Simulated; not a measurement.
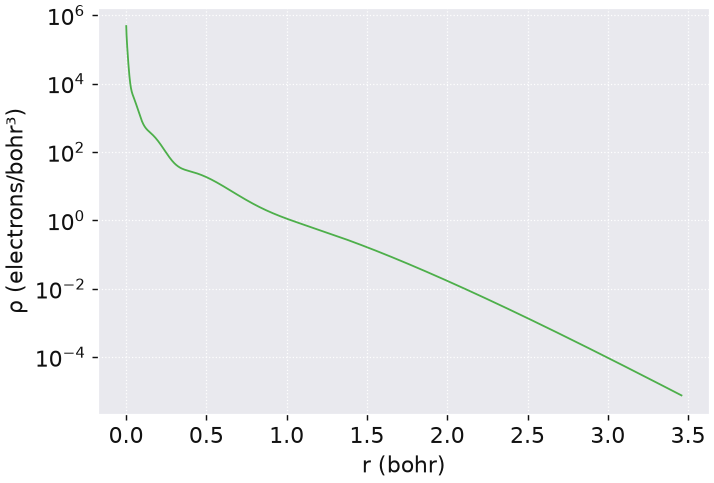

The Er⁸⁺ ion; electrons: [Kr] 4d10 4f8 5s2 5p4 (4f5/2: 6, 4f7/2: 2, 5p1/2: 2, 5p3/2: 2). The calculation used the in-house radial solver at this level: Dirac Kohn-Sham, PBE, spin-unpolarised, spherical densities, finite nucleus.

The plot shows the electron density ρ(r) on a logarithmic scale.

Q: Read the plot.

Answer: The density falls from 480000 electrons/bohr³ at the inner end (r = 0.00074 bohr) to 0.001 at r = 2.56 bohr, a common measure of the size of an atom or ion. The steps in the slope mark the shells; the radial density has its minima at 0.027, 0.11 and 0.34 bohr.

Timing: the run behind this needed 0.12 s of wall time on one thread (processor not recorded).
